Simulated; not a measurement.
## Geometry relaxation, with input and output: Al

The run: geometry relaxation of Al (C2/m, 6 atoms in the cell). Method and program: DFT PBE, scalar-relativistic, plane waves, PAW, no spin polarisation.

The structure derives from an entry of the Crystallography Open Database. It belongs to a series of runs on one base structure; here: film's bulk on the substrate's plane, third vector and atoms relaxed. Figures and captions count atoms from 1; the log counts them from 0 in places.

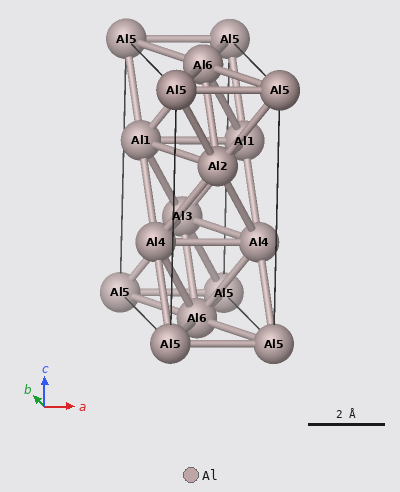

Figure 1. The structure as given in the input (ball-and-stick view of the reduced cell, seen slightly off an axis; atoms are numbered from 1 in the order of the input).

Summary:

| quantity | value |
| --- | --- |
| outcome | converged |
| space group (tolerance 0.01 Å) | C2/m (12) → P-1 (2) |
| electrons treated | 18 |
| free energy | −3224.8914 eV |
| Fermi energy | 7.466 eV |
| gap on the k-point mesh | none (metallic) |
| pressure | −2.68 GPa |
| final volume | 103.67 Å³ |
| largest force (length of the vector) at the end | under 0.001 eV/Å |
| final cell | a = 5.914 Å, b = 9.391 Å, c = 2.813 Å, α = 49.57°, β = 119.04°, γ = 105.35° |
| hardware | 4 threads of Intel Xeon @ 2.50GHz (Skylake/Cascade Lake), 189 GiB of memory available, shared host |
| wall time | 1.7 min (CPU time 3.7 min) |
| peak memory | 0.67 GiB |

Input file:
```yaml
crystal:
  lattice:
    - [5.9142640745, 0.0, 0.0]
    - [-2.485110471, 9.0559275298, 0.0]
    - [-1.3998957576, 1.509321255, 1.9148233553]
  atoms:
    - { symbol: Al, position: [0.3333333333, 0.6666666667, 0.0] }
    - { symbol: Al, position: [0.8333333333, 0.6666666667, 0.0] }
    - { symbol: Al, position: [0.1666666667, 0.3333333333, 0.0] }
    - { symbol: Al, position: [0.6666666667, 0.3333333333, 0.0] }
    - { symbol: Al, position: [0.0, 0.0, 0.0] }
    - { symbol: Al, position: [0.5, 0.0, 0.0] }
basis:
  ecutwfc: 420
kpoints:
  mp_grid: { grid: [6, 4, 18] }
hamiltonian:
  xc: pbe
scf:
  occupations: { method: gaussian, width: 0.1 }
output:
  forces: true
  stress: true
  eigenvalues: true
relax:
  adjacent_minimum: "off"
  f_tol: 0.01
  max_steps: 50
  cell: { fix: [a, b, gamma], stress_tol: 0.1 }
```

Command:
```bash
dft run input.yaml --threads 4 --pin off --max-ram 10240MiB --backend cpu --events-out ev --progress --plain --runs-dir out
```

Log:
```
Engine: dft, x86_64-unknown-linux-gnu
Pseudopotentials: kind: paw
Pseudopotential: Al, paw, valence charge 3, recommended cutoff 420 eV (normal), Al.paw
Functional definition: PBE
  parameter kappa = 0.804
  parameter beta = 0.06672455060314922
  exchange = pbe_x(kappa = kappa, mu = beta*pi^2/3)
  correlation = pbe_c(beta = beta)
Crystal: 6 atoms, lattice volume = 102.556 Å³
Basis set: ecut = 420 eV, 2021 PW (Γ), exchange–correlation on 80×128×40 points (8 copies of the dense FFT grid, shifted against one another)
Bands: 15, of which v1, the nominal top of the filled ones, is band 9 counted from 1 (8 counted from 0)
Symmetry: 12 space group operations
Space group: C2/m (ITA 12), of the structure as read, at distance tolerance 4.7e-5 Å
k-points: 220 of 432
Non-local potential: Al, projectors of the file, l = 0: 2, l = 1: 2, l = 2: 1
PAW form: soft (Blöchl's): semilocal exchange-correlation on the pseudo side does not see the compensation charge
PAW one-centre angular grid: Al, 110 points (default); XC on 64 Gauss nodes
Initial density: superposition of atomic densities (neutral atoms: chi_scale 0, normalization atom), corrected by the library's trained network
Initial wavefunctions: pseudopotential atomic-orbital guess
Functional: x = pbe(κ = 0.804, μ = 0.2195149727645171), c = pbe(β = 0.06672455060314922)
SCF iter   1: F=—  HF=-3224.883210 eV  |F-HF|=—  |Δ(HF+E_count)|=         —  Δρ=6.90e-4  dr2=3.49e-4  ethr=1.77e-3  ⟨swp⟩=6.2  Hψ=21003  notcnv=0  defer=1
preconditioner: auto → Kerker (q_TF=auto, 2.041 Å⁻¹)  [metal: Δε(μ)=0.007 eV  Ē_g=6.797 eV  σ=0.100 eV  W_gap=0.04  n_scr=10 (ndim 8)  ℏωp=15.6 eV  f_vac=0.000  D(μ)=2.39/eV (n_scr^D=10)]
SCF iter   2: F=—  HF=-3224.883502 eV  |F-HF|=—  |Δ(HF+E_count)|=   2.92e-4  Δρ=4.20e-4  dr2=1.38e-4  ethr=1.94e-6  ⟨swp⟩=2.0  Hψ=6171  notcnv=0  defer=1
SCF iter   3: F=—  HF=-3224.883547 eV  |F-HF|=—  |Δ(HF+E_count)|=   4.49e-5  Δρ=4.48e-5  dr2=1.75e-6  ethr=7.69e-7  ⟨swp⟩=1.0  Hψ=3059  notcnv=0  defer=1
SCF iter   4: F=—  HF=-3224.883545 eV  |F-HF|=—  |Δ(HF+E_count)|=   2.02e-6  Δρ=1.32e-5  dr2=1.50e-7  ethr=9.74e-9  ⟨swp⟩=1.4  Hψ=3677  notcnv=0  defer=1
iter 5 did not close the SCF: its close was put off for the readings that it lacked (scf_convergence_deferred on its scf_iter line)
SCF iter   5: F=-3224.883545 eV  HF=-3224.883545 eV  |F-HF|=2.99e-10  |Δ(HF+E_count)|=   5.05e-9  Δρ=1.71e-6  dr2=2.47e-9  ethr=8.34e-10  ⟨swp⟩=1.0  Hψ=3060  notcnv=0  defer=1
SCF iter   6: F=-3224.883545 eV  HF=-3224.883545 eV  |F-HF|=4.46e-11  |Δ(HF+E_count)|=  5.08e-10  Δρ=4.09e-7  dr2=1.75e-10  ethr=1.37e-11  ⟨swp⟩=3.9  Hψ=10836  notcnv=0
SCF 1 converged in 6 iterations: F = -3224.883545 eV  dr2 = 1.75e-10
  greatest PAW one-centre occupation: 0.450 electrons in one spin orbital (limit 2), on the Al atom at site 5 (counted from 0), in its partial waves of l = 0
relax step   1: F+E_penalty+E_count = -3224.88354477 eV  Δ(F+E_penalty+E_count) = +0.000e0 eV  max|allowed force component| = 3.652e-25 eV/Å  Δτ_max = 0.0000 Å  P = -1.934 GPa  Ω = 102.556 Å³  fix = [a, b, gamma]  reactions: a -4.013, b -3.079 GPa; gamma +1.998 GPa/rad  (6 SCF iters, dr2 threshold 1.00e-7 eV, accepted)
Crystal: 6 atoms, lattice volume = 103.852 Å³
Basis set: ecut = 420 eV, 2035 PW (Γ), exchange–correlation on 80×128×40 points (8 copies of the dense FFT grid, shifted against one another)
Initial density: handed on by an earlier stage of this run
Initial wavefunctions: those handed on with the density
iter 1 solved again at ethr=2.20e-6 eV; its pass at ethr=3.10e-3 eV (dr2=3.97e-4 eV) is discarded
SCF iter   1: F=—  HF=-3224.890309 eV  |F-HF|=—  |Δ(HF+E_count)|=         —  Δρ=6.08e-4  dr2=4.51e-4  ethr=2.20e-6  ⟨swp⟩=2.3  Hψ=25142  notcnv=0
preconditioner: auto → Kerker (q_TF=auto, 2.037 Å⁻¹)  [metal: Δε(μ)=0.006 eV  Ē_g=6.745 eV  σ=0.100 eV  W_gap=0.04  n_scr=10 (ndim 8)  ℏωp=15.5 eV  f_vac=0.000  D(μ)=2.50/eV (n_scr^D=12)]
SCF iter   2: F=—  HF=-3224.890159 eV  |F-HF|=—  |Δ(HF+E_count)|=   1.50e-4  Δρ=3.81e-4  dr2=1.78e-4  ethr=2.20e-6  ⟨swp⟩=1.0  Hψ=3300  notcnv=0
SCF iter   3: F=—  HF=-3224.890082 eV  |F-HF|=—  |Δ(HF+E_count)|=   7.65e-5  Δρ=2.74e-5  dr2=9.11e-7  ethr=9.88e-7  ⟨swp⟩=1.2  Hψ=3621  notcnv=0
SCF iter   4: F=-3224.890082 eV  HF=-3224.890082 eV  |F-HF|=1.63e-9  |Δ(HF+E_count)|=   7.29e-7  Δρ=3.12e-6  dr2=8.86e-9  ethr=3.33e-9  ⟨swp⟩=5.5  Hψ=14853  notcnv=0
SCF 2 converged in 4 iterations: F = -3224.890082 eV  dr2 = 8.86e-9
relax step   2: F+E_penalty+E_count = -3224.89008171 eV  Δ(F+E_penalty+E_count) = -6.537e-3 eV  max|allowed force component| = 3.656e-25 eV/Å  Δτ_max = 0.0000 Å  P = -2.838 GPa  Ω = 103.852 Å³  energy of the carried Pulay correction = -5.199e-4 eV  fix = [a, b, gamma]  reactions: a -4.255, b -4.002 GPa; gamma +2.362 GPa/rad  (4 SCF iters, dr2 threshold 6.00e-7 eV, accepted)
Crystal: 6 atoms, lattice volume = 103.709 Å³
Basis set: ecut = 420 eV, 2029 PW (Γ), exchange–correlation on 80×128×40 points (8 copies of the dense FFT grid, shifted against one another)
iter 1 solved again at ethr=2.82e-7 eV; its pass at ethr=3.10e-3 eV (dr2=5.08e-5 eV) is discarded
SCF iter   1: F=—  HF=-3224.890813 eV  |F-HF|=—  |Δ(HF+E_count)|=         —  Δρ=2.11e-4  dr2=5.74e-5  ethr=2.82e-7  ⟨swp⟩=2.6  Hψ=24074  notcnv=0
preconditioner: auto → Kerker (q_TF=auto, 2.038 Å⁻¹)  [metal: Δε(μ)=0.020 eV  Ē_g=6.752 eV  σ=0.100 eV  W_gap=0.11  n_scr=10 (ndim 8)  ℏωp=15.5 eV  f_vac=0.000  D(μ)=2.43/eV (n_scr^D=10)]
SCF iter   2: F=—  HF=-3224.890799 eV  |F-HF|=—  |Δ(HF+E_count)|=   1.42e-5  Δρ=1.31e-4  dr2=2.20e-5  ethr=2.82e-7  ⟨swp⟩=1.0  Hψ=3300  notcnv=0
SCF iter   3: F=-3224.890792 eV  HF=-3224.890792 eV  |F-HF|=7.52e-9  |Δ(HF+E_count)|=   6.96e-6  Δρ=4.21e-6  dr2=1.60e-8  ethr=2.26e-9  ⟨swp⟩=3.3  Hψ=12798  notcnv=0
SCF 3 converged in 3 iterations: F = -3224.890792 eV  dr2 = 1.60e-8
relax step   3: F+E_penalty+E_count = -3224.89079218 eV  Δ(F+E_penalty+E_count) = -7.105e-4 eV  max|allowed force component| = 3.662e-25 eV/Å  Δτ_max = 0.0000 Å  P = -2.724 GPa  Ω = 103.709 Å³  energy of the carried Pulay correction = -4.631e-4 eV  fix = [a, b, gamma]  reactions: a -4.167, b -3.933 GPa; gamma +2.339 GPa/rad  (3 SCF iters, dr2 threshold 4.06e-7 eV, accepted)
Crystal: 6 atoms, lattice volume = 103.673 Å³
iter 1 solved again at ethr=1.06e-7 eV; its pass at ethr=3.10e-3 eV (dr2=1.90e-5 eV) is discarded
SCF iter   1: F=—  HF=-3224.890898 eV  |F-HF|=—  |Δ(HF+E_count)|=         —  Δρ=1.28e-4  dr2=2.12e-5  ethr=1.06e-7  ⟨swp⟩=2.6  Hψ=24068  notcnv=0
preconditioner: auto → Kerker (q_TF=auto, 2.038 Å⁻¹)  [metal: Δε(μ)=0.010 eV  Ē_g=6.753 eV  σ=0.100 eV  W_gap=0.05  n_scr=10 (ndim 8)  ℏωp=15.5 eV  f_vac=0.000  D(μ)=2.39/eV (n_scr^D=10)]
SCF iter   2: F=—  HF=-3224.890892 eV  |F-HF|=—  |Δ(HF+E_count)|=   6.55e-6  Δρ=7.92e-5  dr2=8.15e-6  ethr=1.06e-7  ⟨swp⟩=1.0  Hψ=3300  notcnv=0
SCF iter   3: F=-3224.890889 eV  HF=-3224.890889 eV  |F-HF|=6.82e-11  |Δ(HF+E_count)|=   2.50e-6  Δρ=2.03e-6  dr2=2.75e-9  ethr=2.49e-10  ⟨swp⟩=3.5  Hψ=12725  notcnv=0
SCF 4 converged in 3 iterations: F = -3224.890889 eV  dr2 = 2.75e-9
relax step   4: F+E_penalty+E_count = -3224.89088926 eV  Δ(F+E_penalty+E_count) = -9.708e-5 eV  max|allowed force component| = 3.271e-25 eV/Å  Δτ_max = 0.0000 Å  P = -2.687 GPa  Ω = 103.673 Å³  energy of the carried Pulay correction = -4.487e-4 eV  fix = [a, b, gamma]  reactions: a -4.120, b -3.941 GPa; gamma +2.327 GPa/rad  (3 SCF iters, dr2 threshold 4.48e-8 eV, accepted)
Initial wavefunctions: pseudopotential atomic-orbital guess (no wavefunctions were taken with the density)
iter 1 solved again at ethr=1.50e-8 eV; its pass at ethr=3.10e-3 eV (dr2=2.70e-6 eV) is discarded
SCF iter   1: F=—  HF=-3224.891431 eV  |F-HF|=—  |Δ(HF+E_count)|=         —  Δρ=1.77e-5  dr2=2.88e-8  ethr=1.50e-8  ⟨swp⟩=3.0  Hψ=30073  notcnv=0
preconditioner: auto → Kerker (q_TF=auto, 2.038 Å⁻¹)  [metal: Δε(μ)=0.010 eV  Ē_g=6.753 eV  σ=0.100 eV  W_gap=0.06  n_scr=10 (ndim 8)  ℏωp=15.5 eV  f_vac=0.000  D(μ)=2.39/eV (n_scr^D=10)]
SCF iter   2: F=—  HF=-3224.891429 eV  |F-HF|=—  |Δ(HF+E_count)|=   2.16e-6  Δρ=9.27e-6  dr2=8.37e-9  ethr=1.60e-10  ⟨swp⟩=2.1  Hψ=5265  notcnv=0
SCF iter   3: F=-3224.891429 eV  HF=-3224.891429 eV  |F-HF|=9.09e-13  |Δ(HF+E_count)|=   1.06e-7  Δρ=2.86e-7  dr2=7.29e-11  ethr=1.33e-12  ⟨swp⟩=3.7  Hψ=14325  notcnv=0
SCF 5 converged in 3 iterations: F = -3224.891429 eV  dr2 = 7.29e-11
relax step   5: F+E_penalty+E_count = -3224.89142936 eV  Δ(F+E_penalty+E_count) = -5.401e-4 eV  max|allowed force component| = 4.461e-25 eV/Å  Δτ_max = 0.0000 Å  P = -2.680 GPa  Ω = 103.673 Å³  fix = [a, b, gamma]  reactions: a -4.116, b -3.938 GPa; gamma +2.327 GPa/rad  stress off target by 1.61e-2 GPa on what of the cell is left free  SCF on the basis re-selected at this cell (its energy is not comparable with the rows above)  (3 SCF iters)
```

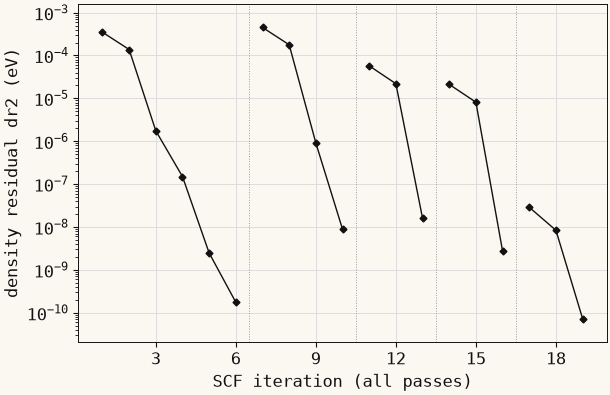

Figure 2. Convergence of the self-consistent field: density residual dr2 against the SCF iteration. The dotted lines part the SCF passes of the relaxation: geometry steps, rejected trials and re-solves on a re-selected basis. The 5 passes take 3 to 6 iterations each, 19 in all.

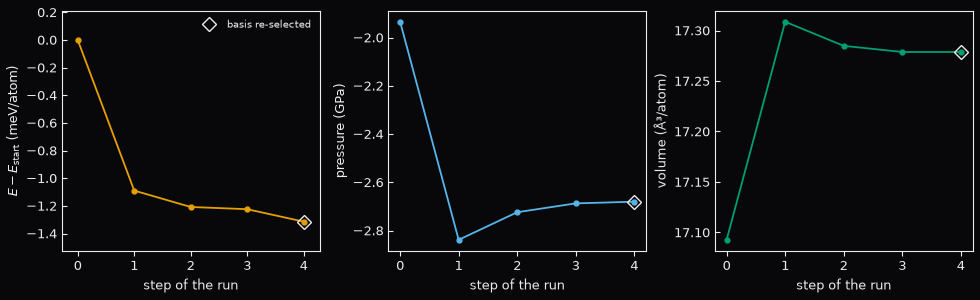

Figure 3. Progress of the relaxation, step by step (the first geometry is step 0 here and step 1 in the log).

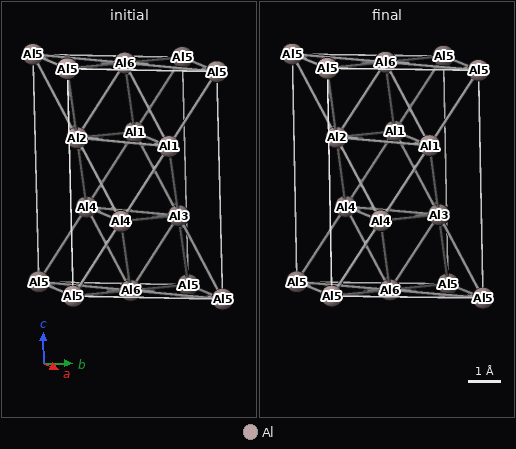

Figure 4. Before (left) and after (right) the relaxation, at one scale (ball-and-stick view of the reduced cell, seen slightly off an axis). Over 3 geometry steps the energy falls by 1.2 meV per atom. All forces vanish by symmetry, so only the cell relaxes. Pressure: −1.93 GPa at the start and −2.68 GPa at the end. The atoms keep their places relative to the cell (all moves are under 0.005 Å). The drawn cell changes as follows: a 2.811 → 2.813 Å (0.0 %), b 5.131 → 5.171 Å (+0.8 %), c 7.156 → 7.163 Å (+0.1 %), α 95.0° → 94.3°, γ 91.5° → 90.6°; the volume changes by +1.1 %. Among the contacts that change: Al1–Al2 2.893 → 2.929 Å, Al1–Al4 2.811 → 2.839 Å, Al1–Al3 2.893 → 2.885 Å. The space group (tolerance 0.01 Å) goes from C2/m (No. 12) to P-1 (No. 2). A last SCF at the same geometry on a re-selected plane-wave basis shifts the energy by −0.1 meV per atom. (Atoms are counted from 1 in the order of the input.)

```
basis re-selected at this cell: Δ(F+E_penalty+E_count) = -5.401e-4 eV, ΔP = +0.007 GPa vs the last step (what re-selecting the basis moved, of the pressure what is left beyond the Pulay correction that the steps carried, after the strain that the cell walked since its last selection, with what the two solves' SCF thresholds leave and, on support functions, any second-order correction that the steps lacked; it is no measure of the basis error at this ecutwfc). This SCF's stress stands 1.61e-2 GPa from its target on what of the cell is left free (relax.cell.stress_tol is 1.00e-1 GPa) and its largest allowed force component is 4.46e-25 eV/Å (relax.f_tol is 1.00e-2 eV/Å): within both
SCF converged after 3 iterations
Free energy (F): -3224.891429 eV
Harris-Foulkes:  -3224.891429 eV  (|F-HF|=9.09e-13)
Internal energy: -3224.879485 eV  (E = F + TS)
E sigma→0 (E₀):  -3224.885457 eV
Entropy (-TS):   -0.011944 eV (-1.991 meV/atom)
Fermi energy:    7.466045 eV
--- Per-component energies (eV) ---
  E_band       = 57.167346
  E_kinetic    = 132.485640
  E_local      = 54.796319  (includes V_loc(G=0)·N_el)
  E_nonlocal   = 61.778439
  E_hartree    = 0.572467
  E_xc         = -236.614709
  E_vxc        = -171.399540  (∫ρ·V_xc dr)
  E_paw        = -2803.631957  (= ΣΔE_a)
  E_vpaw       = -21.638431  (= ΣTr[D̂ρ^β])
  E_aug_tail   = -0.000012  (compensation charges beyond the density's cutoff)
  E_ewald      = -434.265672
  E_smearing   = -0.011944  (= −TS)
  E_closure    = -0.000000  (closes the sum)
  Σ components = -3224.891429   (vs F -3224.891429, Δ=0.00e0)
--- Forces (eV/Å), atoms counted from 1 ---
  atom   1  Al    -0.00000000    -0.00000000    -0.00000000
  atom   2  Al    -0.00000000    -0.00000000    -0.00000000
  atom   3  Al     0.00000000     0.00000000     0.00000000
  atom   4  Al     0.00000000     0.00000000     0.00000000
  atom   5  Al     0.00000000     0.00000000     0.00000000
  atom   6  Al     0.00000000     0.00000000     0.00000000
  max |Σ_I F_I| component: 6.13e-25 eV/Å
--- Stress (GPa, compression-positive) ---
       -3.797884      -1.158502      -0.036620
       -1.158502      -4.255652      -0.026197
       -0.036620      -0.026197       0.012380
  P = ⅓ Tr σ = -2.6804 GPa (-26.804 kbar)
--- Band table (eV; the first three rows and the last of 220) ---
  k-point 0: bands = ["-3.3405", "-0.4564", "-0.4564", "2.1260", "2.1260", "3.9714", "4.7831", "5.4793", "5.4793", "7.8886", "7.8886", "12.0074", "12.0074", "13.3501", "13.6447"]
  k-point 1: bands = ["-3.2187", "-1.0588", "0.3813", "1.5634", "2.9197", "4.0830", "4.2343", "4.9038", "6.6310", "6.9344", "9.3500", "11.4230", "11.7637", "12.7995", "12.9013"]
  k-point 2: bands = ["-2.8539", "-1.4228", "1.2354", "1.4502", "3.2030", "3.9499", "4.4182", "5.2641", "5.5915", "8.5580", "10.0966", "10.9641", "11.0545", "11.4651", "13.3494"]
  k-point 219: bands = ["1.7488", "1.7488", "2.2154", "2.2154", "6.4049", "6.4049", "6.9089", "6.9089", "7.0603", "7.0603", "7.3302", "7.3302", "7.6855", "7.6855", "9.1251"]
--- Relaxed structure (4 steps of the walk, 4 accepted, 1 SCFs on fresh bases) ---
  F+E_penalty+E_count = -3224.89142936 eV   max|allowed force component| = 4.461e-25 eV/Å   (the final SCF, on the basis selected at the relaxed cell)
  cell:  # Å, volume = 103.6726 Å³
    - [5.914025459486846, -5.2473161755172784e-5, 0.05312630901270147]
    - [-2.4850905544869515, 9.055931909584814, -0.004434301147747913]
    - [-1.3826523046056751, 1.513113214634995, 1.926315287756562]
  atoms:
    - { symbol: Al, position: [0.3333333333333333, 0.6666666666666665, 8.673617379884035e-19] }
    - { symbol: Al, position: [0.8333333333333333, 0.6666666666666665, 0.0] }
    - { symbol: Al, position: [0.16666666666666663, 0.33333333333333326, 4.336808689942018e-19] }
    - { symbol: Al, position: [0.6666666666666666, 0.33333333333333326, 3.469446951953614e-18] }
    - { symbol: Al, position: [2.601445015486681e-35, 3.769598654847648e-36, 7.264113425552754e-35] }
    - { symbol: Al, position: [0.5, -4.336808689942018e-19, -1.734723475976807e-18] }
```

Trajectory as extended XYZ (Å, eV, eV/Å), 5 frames, from step=1 to step=5:
```
6
Lattice="5.9143 0.0000 0.0000 -2.4851 9.0559 0.0000 -1.3999 1.5093 1.9148" Properties=species:S:1:pos:R:3:forces:R:3 step=1 energy=-3224.88355 pressure_GPa=-1.93
Al    0.3147    6.0373    0.0000    0.0000   0.0000   0.0000
Al    3.2718    6.0373    0.0000    0.0000   0.0000   0.0000
Al    0.1573    3.0186    0.0000    0.0000   0.0000   0.0000
Al    3.1145    3.0186    0.0000    0.0000   0.0000   0.0000
Al    0.0000    0.0000    0.0000    0.0000   0.0000   0.0000
Al    2.9571    0.0000    0.0000    0.0000   0.0000   0.0000
6
Lattice="5.9142 -0.0000 0.0321 -2.4851 9.0559 -0.0059 -1.3895 1.5109 1.9328" Properties=species:S:1:pos:R:3:forces:R:3 step=2 energy=-3224.89008 pressure_GPa=-2.84
Al    0.3147    6.0373    0.0068    0.0000   0.0000   0.0000
Al    3.2718    6.0373    0.0228    0.0000   0.0000   0.0000
Al    0.1573    3.0186    0.0034    0.0000   0.0000   0.0000
Al    3.1144    3.0186    0.0194    0.0000   0.0000   0.0000
Al    0.0000    0.0000    0.0000    0.0000   0.0000   0.0000
Al    2.9571    0.0000    0.0161    0.0000   0.0000   0.0000
6
Lattice="5.9141 -0.0000 0.0454 -2.4851 9.0559 -0.0057 -1.3852 1.5122 1.9280" Properties=species:S:1:pos:R:3:forces:R:3 step=3 energy=-3224.89079 pressure_GPa=-2.72
Al    0.3146    6.0373    0.0114    0.0000   0.0000   0.0000
Al    3.2717    6.0373    0.0340    0.0000   0.0000   0.0000
Al    0.1573    3.0186    0.0057    0.0000   0.0000   0.0000
Al    3.1144    3.0186    0.0284    0.0000   0.0000   0.0000
Al    0.0000    0.0000    0.0000    0.0000   0.0000   0.0000
Al    2.9570    0.0000    0.0227    0.0000   0.0000   0.0000
6
Lattice="5.9140 -0.0001 0.0531 -2.4851 9.0559 -0.0044 -1.3827 1.5131 1.9263" Properties=species:S:1:pos:R:3:forces:R:3 step=4 energy=-3224.89089 pressure_GPa=-2.69
Al    0.3146    6.0373    0.0148    0.0000   0.0000   0.0000
Al    3.2716    6.0372    0.0413    0.0000   0.0000   0.0000
Al    0.1573    3.0186    0.0074    0.0000   0.0000   0.0000
Al    3.1143    3.0186    0.0339    0.0000   0.0000   0.0000
Al    0.0000    0.0000    0.0000    0.0000   0.0000   0.0000
Al    2.9570    0.0000    0.0266    0.0000   0.0000   0.0000
6
Lattice="5.9140 -0.0001 0.0531 -2.4851 9.0559 -0.0044 -1.3827 1.5131 1.9263" Properties=species:S:1:pos:R:3:forces:R:3 step=5 energy=-3224.89143 pressure_GPa=-2.68
Al    0.3146    6.0373    0.0148    0.0000   0.0000   0.0000
Al    3.2716    6.0372    0.0413    0.0000   0.0000   0.0000
Al    0.1573    3.0186    0.0074    0.0000   0.0000   0.0000
Al    3.1143    3.0186    0.0339    0.0000   0.0000   0.0000
Al    0.0000    0.0000    0.0000    0.0000   0.0000   0.0000
Al    2.9570    0.0000    0.0266    0.0000   0.0000   0.0000
```
